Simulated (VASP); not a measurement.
# Neighbours in V, shell by shell

V, cubic, space group Im3̄m (No. 229); a = 2.983 Å. The picture shows the structure after relaxing cell and atoms with r²SCAN in VASP.

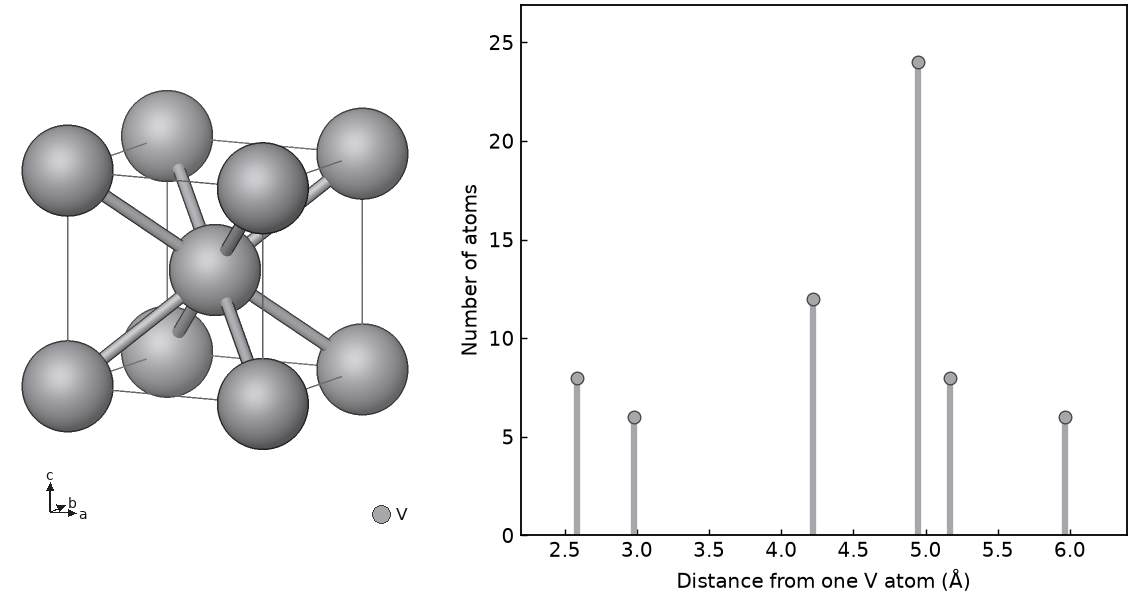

Counting outward from one V, the atoms come in shells: 8 V at 2.58 Å, 6 V at 2.98 Å, 12 V at 4.22 Å and 24 V at 4.95 Å. Eight nearest neighbours with six more only 15 % farther out mark a body-centred cubic lattice. These are the distances at which a pair distribution function of the crystal peaks.

| distance (Å) | element | atoms |
| --- | --- | --- |
| 2.583 | V | 8 |
| 2.983 | V | 6 |
| 4.219 | V | 12 |
| 4.947 | V | 24 |
| 5.167 | V | 8 |
| 5.966 | V | 6 |

Run time: 52 s on 4 MPI ranks of Intel Xeon 6975P-C (Granite Rapids), shared host (VASP, cell relaxation, r2SCAN, spin-polarised, V, 1 atom, k-mesh 20×20×20, cutoff 450 eV).
